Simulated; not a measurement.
Single-point calculation, with input and output: BHBr$_{2}$

The run: single-point calculation of BHBr$_{2}$, SMILES BrBBr. Method and program: RKS PBE/aug-cc-pVTZ.

Some settings of this run were made unusual or wrong on purpose. The geometry was changed on purpose from one at this level: PBE0-D4/def2-TZVP. Figures and captions count atoms from 1; the log counts them from 0 in places.

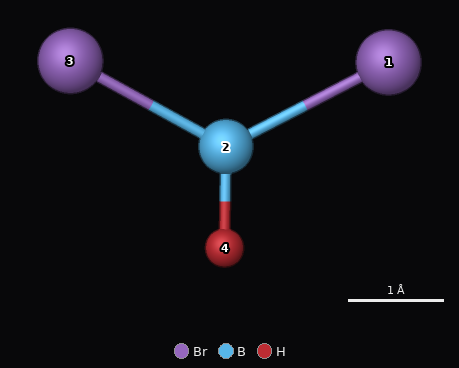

Fig. 1: The input geometry (ball-and-stick view, seen on its broad side; atoms are numbered from 1 in the order of the input).

Input file
```yaml
crystal:
  periodic: [false, false, false]
  atoms:
    - {symbol: Br, position_ang: [0.663771, 0.240910, 1.625918]}
    - {symbol: B, position_ang: [-0.199463, 0.047201, -0.091008]}
    - {symbol: Br, position_ang: [0.624348, -0.725527, -1.608086]}
    - {symbol: H, position_ang: [-1.181166, 0.452703, -0.205834]}
basis:
  gaussian: {orbitals: aug-cc-pVTZ, final_grid: {core_spheres: 1, valence_spheres: 1, degree: 1}}
hamiltonian: {xc: {name: PBE}}
accuracy: high
output: {forces: true}
```

Launched with:
```bash
dft run in.yaml --threads 4 --pin off --events-out ev --progress --plain --max-ram 10444MiB
```

What the program printed
```
Functional definition: PBE
  name "PBE"
  cite "Perdew, Burke & Ernzerhof, Phys. Rev. Lett. 77, 3865 (1996) doi:10.1103/PhysRevLett.77.3865"
  parent pbe
  parameter kappa = 0.804
  parameter beta = 0.06672455060314922
  exchange = pbe_x(kappa = kappa, mu = beta*pi^2/3)
  correlation = pbe_c(beta = beta)
2621 factors; integrals over basis functions are off by at most 4.4e-9 eV
mean field evaluation 1: about -140762.6412 eV, gradient 4.1e1 eV
mean field evaluation 2: about -140753.3852 eV, gradient 6.5e1 eV
mean field evaluation 4: about -140767.1104 eV, gradient 1.9e0 eV
mean field evaluation 8: about -140869.0406 eV, gradient 3.9e2 eV
mean field evaluation 16: about -141279.7003 eV, gradient 4.3e1 eV
mean field -141326.83856300 eV, -5193.6655224185 hartree, gradient 2.4e-8 eV, S^2 0.000000; 0 other end points of the search recorded, 0 dependent functions left out
the calculation of the forces begins
reference -141326.83856369 eV, -5193.6655224437 hartree; 38, 38 occupied and 149, 149 virtual orbitals, 2621 factors
Total energy: -141326.83856369 eV, -5193.6655224437 hartree
Atom 0 at     0.663771     0.240910     1.625918 Å, force   191.825236   -48.574024    69.875341 eV/Å
Atom 1 at    -0.199463     0.047201    -0.091008 Å, force  -408.845865   139.306270   -18.023998 eV/Å
Atom 2 at     0.624348    -0.725527    -1.608086 Å, force   199.757409   -87.144696   -48.131164 eV/Å
Atom 3 at    -1.181166     0.452703    -0.205834 Å, force    17.263220    -3.587551    -3.720179 eV/Å
Dipole moment:    -3.248646     1.163476    -0.433260 e Å
```

What the run reported

```json
{"quantity": "outcome", "value": "converged"}
{"quantity": "total energy", "value": "−141326.8386 eV"}
{"quantity": "SCF solution under orbital rotations", "value": "stable"}
{"quantity": "largest force (length of the vector)", "value": "432.303 eV/Å"}
{"quantity": "dipole moment", "value": "16.70 D"}
{"quantity": "hardware", "value": "4 threads of Arm Neoverse V1, 23 GiB of memory available, shared host"}
{"quantity": "wall time", "value": "7 s (CPU time 24 s)"}
{"quantity": "peak memory", "value": "0.67 GiB"}
```

Diagnosis

This input holds a deliberate fault: grid. The program still converged; that alone doesn't make its numbers results for the intended system.
